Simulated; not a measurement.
# CH₅BOSi: one molecule under many settings, part 2 of 2

Gaussian basis; the settings change from run to run. Earlier steps stand in the parts before.

## (7) SPW92/aug-pcseg-2

in.yaml reads:

```yaml
crystal:
  periodic: [false, false, false]
  atoms:
    - {symbol: O, position_ang: [1.059957, 1.660630, -0.887410]}
    - {symbol: C, position_ang: [0.382859, 0.824095, -1.467684]}
    - {symbol: B, position_ang: [-0.549870, 0.473832, -0.302071]}
    - {symbol: Si, position_ang: [-0.033940, -0.896989, 1.073890]}
    - {symbol: H, position_ang: [0.558734, 0.558867, -2.523881]}
    - {symbol: H, position_ang: [-1.528903, 1.149270, -0.182923]}
    - {symbol: H, position_ang: [-1.009056, -2.021219, 0.959655]}
    - {symbol: H, position_ang: [1.333026, -1.442572, 0.858313]}
    - {symbol: H, position_ang: [-0.124408, -0.352215, 2.455012]}
basis:
  gaussian: {orbitals: aug-pcseg-2}
hamiltonian: {xc: {name: SPW92}}
output: {forces: true}
```

The run is started by

```
$ dft run in.yaml --threads 2 --pin off --events-out ev --progress --plain --max-ram 4352MiB
```

The log of the run:

```text
Functional definition: SPW92
  name "SPW92"
  cite "Dirac, Proc. Camb. Phil. Soc. 26, 376 (1930) doi:10.1017/S0305004100016108"
  cite "Slater, Phys. Rev. 81, 385 (1951) doi:10.1103/PhysRev.81.385"
  cite "Perdew & Wang, Phys. Rev. B 45, 13244 (1992) doi:10.1103/PhysRevB.45.13244"
  exchange = slater_x
  correlation = pw_c
1234 factors; their error is unknown
mean field evaluation 1: about -11648.9060 eV, gradient 4.9e1 eV
mean field evaluation 2: about -11633.2409 eV, gradient 9.7e1 eV
mean field evaluation 4: about -11654.8759 eV, gradient 5.8e0 eV
mean field evaluation 8: about -11654.9870 eV, gradient 1.1e-1 eV
mean field evaluation 16: about -11654.9440 eV, gradient 7.3e-3 eV
mean field -11654.94398064 eV, -428.3112912836 hartree, gradient 3.0e-5 eV, S^2 0.000000; 0 other end points of the search recorded, 0 dependent functions left out
the calculation of the forces begins
reference -11654.94404733 eV, -428.3112937344 hartree; 19, 19 occupied and 284, 284 virtual orbitals, 1234 factors
Total energy: -11654.94404733 eV, -428.3112937344 hartree
Atom 0 at     1.059957     1.660630    -0.887410 Å, force     0.152422     0.297167     0.377000 eV/Å
Atom 1 at     0.382859     0.824095    -1.467684 Å, force    -0.565989    -0.445171     0.233059 eV/Å
Atom 2 at    -0.549870     0.473832    -0.302071 Å, force     0.549660    -0.103946    -0.134758 eV/Å
Atom 3 at    -0.033940    -0.896989     1.073890 Å, force    -0.047723     0.310170    -0.294361 eV/Å
Atom 4 at     0.558734     0.558867    -2.523881 Å, force     0.072301    -0.076200    -0.336080 eV/Å
Atom 5 at    -1.528903     1.149270    -0.182923 Å, force    -0.166997     0.132275     0.043328 eV/Å
Atom 6 at    -1.009056    -2.021219     0.959655 Å, force    -0.103139    -0.100954    -0.013129 eV/Å
Atom 7 at     1.333026    -1.442572     0.858313 Å, force     0.131912    -0.058590    -0.021443 eV/Å
Atom 8 at    -0.124408    -0.352215     2.455012 Å, force    -0.022447     0.045249     0.146384 eV/Å
Dipole moment:    -0.149052    -0.188837    -0.295399 e Å
```

It took 4.3 s on 2 threads of Arm Neoverse V1, shared host.

Largest force 0.757 eV/Å, dipole 1.83 D.

## (8) B3LYP/def2-TZVPP

This run has atoms shaken by 0.03 Å, D3(BJ) dispersion, high accuracy.

in.yaml reads:

```yaml
crystal:
  periodic: [false, false, false]
  atoms:
    - {symbol: O, position_ang: [1.038389, 1.664657, -0.908074]}
    - {symbol: C, position_ang: [0.384747, 0.825165, -1.451412]}
    - {symbol: B, position_ang: [-0.602022, 0.448445, -0.297714]}
    - {symbol: Si, position_ang: [-0.024254, -0.909492, 1.033974]}
    - {symbol: H, position_ang: [0.572244, 0.515841, -2.513979]}
    - {symbol: H, position_ang: [-1.450579, 1.118510, -0.183426]}
    - {symbol: H, position_ang: [-1.023756, -2.030772, 0.929028]}
    - {symbol: H, position_ang: [1.357821, -1.426226, 0.830540]}
    - {symbol: H, position_ang: [-0.106768, -0.335659, 2.501007]}
basis:
  gaussian: {orbitals: def2-TZVPP}
hamiltonian: {xc: {name: B3LYP}, dispersion: d3bj}
accuracy: high
output: {forces: true}
```

Launched as before.

The log of the run:

```text
Functional definition: B3LYP
  name "B3LYP"
  cite "Stephens, Devlin, Chabalowski & Frisch, J. Phys. Chem. 98, 11623 (1994) doi:10.1021/j100096a001"
  cite "Becke, Phys. Rev. A 38, 3098 (1988) doi:10.1103/PhysRevA.38.3098"
  cite "Lee, Yang & Parr, Phys. Rev. B 37, 785 (1988) doi:10.1103/PhysRevB.37.785"
  cite "Vosko, Wilk & Nusair, Can. J. Phys. 58, 1200 (1980) doi:10.1139/p80-159"
  parameter a0 = 0.2
  parameter ax = 0.72
  parameter ac = 0.81
  exchange = (1 - a0 - ax)*slater_x + ax*b88_x + a0*exact_x
  correlation = (1 - ac)*vwn_rpa_c + ac*lyp_c
3574 factors; integrals over basis functions are off by at most 2.0e-8 eV
mean field evaluation 1: about -11715.7993 eV, gradient 4.5e1 eV
mean field evaluation 2: about -11703.6469 eV, gradient 9.0e1 eV
mean field evaluation 4: about -11719.8771 eV, gradient 4.3e0 eV
mean field evaluation 8: about -11720.0385 eV, gradient 4.6e-1 eV
mean field evaluation 16: about -11720.0390 eV, gradient 7.5e-5 eV
mean field -11720.03897857 eV, -430.7034883348 hartree, gradient 7.2e-8 eV, S^2 0.000000; 0 other end points of the search recorded, 0 dependent functions left out
the calculation of the forces begins
reference -11720.03902437 eV, -430.7034900177 hartree; 19, 19 occupied and 186, 186 virtual orbitals, 3574 factors
Total energy: -11720.33411575 eV, -430.7143344261 hartree
Atom 0 at     1.038389     1.664657    -0.908074 Å, force     1.368041     1.571488     0.904709 eV/Å
Atom 1 at     0.384747     0.825165    -1.451412 Å, force    -1.442871    -1.695096    -1.178200 eV/Å
Atom 2 at    -0.602022     0.448445    -0.297714 Å, force     2.801121    -1.497315    -0.803398 eV/Å
Atom 3 at    -0.024254    -0.909492     1.033974 Å, force    -0.262880     0.117984     1.482631 eV/Å
Atom 4 at     0.572244     0.515841    -2.513979 Å, force    -0.063605     0.116646     0.442575 eV/Å
Atom 5 at    -1.450579     1.118510    -0.183426 Å, force    -2.560741     1.744286     0.376347 eV/Å
Atom 6 at    -1.023756    -2.030772     0.929028 Å, force     0.282045     0.140625     0.060626 eV/Å
Atom 7 at     1.357821    -1.426226     0.830540 Å, force    -0.178459     0.016007    -0.056882 eV/Å
Atom 8 at    -0.106768    -0.335659     2.501007 Å, force     0.057351    -0.514626    -1.228407 eV/Å
Dipole moment:    -0.197243    -0.218582    -0.320081 e Å
```

Wall time 23 s (2 threads of Arm Neoverse V1, shared host); peak memory 1.1 GiB.

Largest force 3.276 eV/Å, dipole 2.09 D.

## (9) BCCD(T)/def2-SVPD

in.yaml reads:

```yaml
crystal:
  periodic: [false, false, false]
  atoms:
    - {symbol: O, position_ang: [1.059957, 1.660630, -0.887410]}
    - {symbol: C, position_ang: [0.382859, 0.824095, -1.467684]}
    - {symbol: B, position_ang: [-0.549870, 0.473832, -0.302071]}
    - {symbol: Si, position_ang: [-0.033940, -0.896989, 1.073890]}
    - {symbol: H, position_ang: [0.558734, 0.558867, -2.523881]}
    - {symbol: H, position_ang: [-1.528903, 1.149270, -0.182923]}
    - {symbol: H, position_ang: [-1.009056, -2.021219, 0.959655]}
    - {symbol: H, position_ang: [1.333026, -1.442572, 0.858313]}
    - {symbol: H, position_ang: [-0.124408, -0.352215, 2.455012]}
basis:
  gaussian: {orbitals: def2-SVPD}
hamiltonian: {xc: {name: HF}}
correlation: {method: bccd_t}
```

Same command.

The log of the run:

```text
Functional definition: HF
  name "HF"
  cite "Fock, Z. Phys. 61, 126 (1930) doi:10.1007/BF01340294"
  parent pbe
  exchange = exact_x
  correlation = 0
1249 factors; integrals over basis functions are off by at most 9.4e-4 eV
mean field evaluation 1: about -11670.4684 eV, gradient 3.4e1 eV
mean field evaluation 2: about -11670.7027 eV, gradient 3.4e1 eV
mean field evaluation 4: about -11673.7919 eV, gradient 4.2e0 eV
mean field evaluation 8: about -11673.8907 eV, gradient 3.1e-1 eV
mean field evaluation 16: about -11673.8921 eV, gradient 1.7e-6 eV
mean field evaluation 32: about -11665.3946 eV, gradient 1.2e1 eV
mean field -11673.89213237 eV, -429.0076230162 hartree, gradient 1.7e-6 eV, S^2 0.000000; 0 other end points of the search recorded, 0 dependent functions left out
8 core orbitals not correlated: weight in the atoms' cores, before any rotation towards them, 1.000 or more for the frozen orbitals, at most 0.000 for the correlated occupied ones
reference -11673.89213237 eV, -429.0076230162 hartree; 11, 11 occupied and 108, 108 virtual orbitals, 1249 factors
second order -14.02967981 eV of doubles, -0.00000000 eV of singles
cycle   1  -14.56923343 eV  change   -5.4e-1 eV  update   1.3e-1
cycle   2  -15.06409611 eV  change   -4.9e-1 eV  update   5.6e-2
cycle   3  -15.26877958 eV  change   -2.0e-1 eV  update   3.3e-2
cycle   4  -15.25450029 eV  change    1.4e-2 eV  update   1.1e-2
cycle   5  -15.24091841 eV  change    1.4e-2 eV  update   5.2e-3
cycle   6  -15.24020874 eV  change    7.1e-4 eV  update   2.2e-3
cycle   7  -15.23892198 eV  change    1.3e-3 eV  update   1.0e-3
cycle   8  -15.23872116 eV  change    2.0e-4 eV  update   3.9e-4
cycle   9  -15.23882009 eV  change   -9.9e-5 eV  update   1.6e-4
cycle  10  -15.23883280 eV  change   -1.3e-5 eV  update   5.6e-5
cycle  11  -15.23882280 eV  change    1.0e-5 eV  update   2.4e-5
perturbative correction -0.63023072 eV, -0.0231605519 hartree
Total energy: -11689.76118589 eV, -429.5907999767 hartree
```

It took 17 s on 2 threads of Arm Neoverse V1, shared host; peak memory 0.97 GiB.

## (10) wB97X-V/ANO-RCC-VTZP

Options: the search for lower states set to full.

Edit in.yaml of step 9 so:

```diff
@@ -13,4 +13,5 @@
 basis:
-  gaussian: {orbitals: def2-SVPD}
-hamiltonian: {xc: {name: HF}}
-correlation: {method: bccd_t}
+  gaussian: {orbitals: ANO-RCC-VTZP}
+hamiltonian: {xc: {name: wB97X-V}}
+scf: {lower_state_search: full}
+output: {forces: true}
```

Launched as before.

The log of the run:

```text
Functional definition: wB97X-V
  name "wB97X-V"
  cite "Mardirossian & Head-Gordon, Phys. Chem. Chem. Phys. 16, 9904 (2014) doi:10.1039/C3CP54374A"
  cite "Becke, J. Chem. Phys. 107, 8554 (1997) doi:10.1063/1.475007"
  cite "Vydrov & Van Voorhis, J. Chem. Phys. 133, 244103 (2010) doi:10.1063/1.3521275"
  parameter omega = 0.3/bohr
  parameter cx = 0.167
  parameter cx1 = 0.603
  parameter cx2 = 1.194
  parameter css0 = 0.556
  parameter css1 = -0.257
  parameter cos0 = 1.219
  parameter cos1 = -1.850
  parameter b = 6.0
  parameter c = 0.01
  exchange = spin_sum(e_x_unif_sr(omega)*poly(b97_u_x, 1 - cx, cx1, cx2)) + cx*exact_x_sr(omega) + exact_x_lr(omega)
  correlation = spin_sum(e_c_pw_same_spin*poly(b97_u_same, css0, css1))
      + integral(e_c_pw_opposite_spin*poly(b97_u_opposite, cos0, cos1)) + vv10(b, c)
1332 factors; their error is unknown
374 factors; integrals over basis functions are off by at most 1.1e-5 eV
mean field evaluation 1: about -11732.9300 eV, gradient 3.8e1 eV
mean field evaluation 2: about -11730.1689 eV, gradient 5.8e1 eV
mean field evaluation 4: about -11735.7979 eV, gradient 1.7e0 eV
mean field evaluation 8: about -11735.8120 eV, gradient 1.1e-1 eV
mean field evaluation 16: about -11735.8514 eV, gradient 6.3e-4 eV
mean field -11735.85135914 eV, -431.2845826025 hartree, gradient 6.5e-5 eV, S^2 0.000000; 0 other end points of the search recorded, 0 dependent functions left out
the calculation of the forces begins
reference -11735.85135610 eV, -431.2845824908 hartree; 19, 19 occupied and 175, 175 virtual orbitals, 1332 factors
Total energy: -11735.85135610 eV, -431.2845824908 hartree
Relativity: scalar
Atom 0 at     1.059957     1.660630    -0.887410 Å, force     0.144954     0.134805     0.047191 eV/Å
Atom 1 at     0.382859     0.824095    -1.467684 Å, force     0.036064    -0.069058    -0.297796 eV/Å
Atom 2 at    -0.549870     0.473832    -0.302071 Å, force    -0.210387    -0.013562     0.172073 eV/Å
Atom 3 at    -0.033940    -0.896989     1.073890 Å, force     0.001562    -0.108603     0.105777 eV/Å
Atom 4 at     0.558734     0.558867    -2.523881 Å, force     0.006362     0.026666     0.034831 eV/Å
Atom 5 at    -1.528903     1.149270    -0.182923 Å, force     0.008780    -0.006305    -0.021596 eV/Å
Atom 6 at    -1.009056    -2.021219     0.959655 Å, force     0.036698     0.029029     0.006406 eV/Å
Atom 7 at     1.333026    -1.442572     0.858313 Å, force    -0.030816     0.019830     0.001224 eV/Å
Atom 8 at    -0.124408    -0.352215     2.455012 Å, force     0.006782    -0.012801    -0.048109 eV/Å
Dipole moment:    -0.195746    -0.219794    -0.323771 e Å
```

It took 26 s on 2 threads of Arm Neoverse V1, shared host; peak memory 0.73 GiB.

Largest force 0.308 eV/Å, dipole 2.10 D.

## (11) All runs side by side

```
               level  charge  multiplicity  geometry  functions  energy (eV)    time
 wB97X-V/aug-cc-pVTZ       0             1   relaxed        303   -11716.924    18 s
    revPBE/6-31++G**       0             1    scaled        110   -11714.608  0.95 s
 r2SCANh/aug-cc-pVTZ       0             1   relaxed        303   -11716.210    15 s
   SVWN5/aug-cc-pVTZ       0             1   relaxed        303   -11655.031   4.9 s
LC-wPBE/ANO-RCC-VTZP       0             1   relaxed        194   -11733.149     7 s
   SPW92/aug-pcseg-2       0             1   relaxed        303   -11654.944   4.3 s
    B3LYP/def2-TZVPP       0             1    shaken        205   -11720.334    23 s
   BCCD(T)/def2-SVPD       0             1   relaxed        127   -11689.761    17 s
wB97X-V/ANO-RCC-VTZP       0             1   relaxed        194   -11735.851    26 s
```

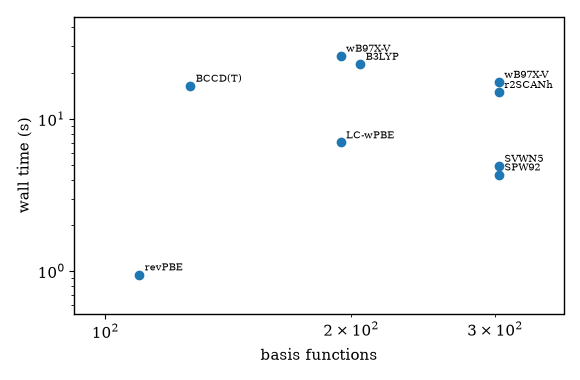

Wall time against the number of basis functions (shared host).

## (12) What came out

What follows sums up all 2 parts.

```
                                         quantity                       value
                                             runs                           9
                                         quickest    revPBE/6-31++G**, 0.95 s
                                          slowest  wB97X-V/ANO-RCC-VTZP, 26 s
spread of total energies, same state and geometry                     80.9 eV
                  dipole, same state and geometry              1.83 to 2.11 D
```

**Reading.** Run time spans a factor of 27, from revPBE/6-31++G** to wB97X-V/ANO-RCC-VTZP. The jobs differ in tasks and options as well as level. The totals spread over 81 eV; they can't be compared across methods or bases. Some of these runs are scalar-relativistic and others not, which shifts the totals of all-electron atoms past neon by eV; core potentials, where a basis has them, take the core out of the total altogether. At the PBE0-D4/def2-TZVP geometry and in the same state, runs without warnings or point charges leave forces up to 0.76 eV/Å (SPW92/aug-pcseg-2), against 3.3 eV/Å where the atoms were moved. At that geometry and state the dipole changes by 15 % between the lowest and highest value.
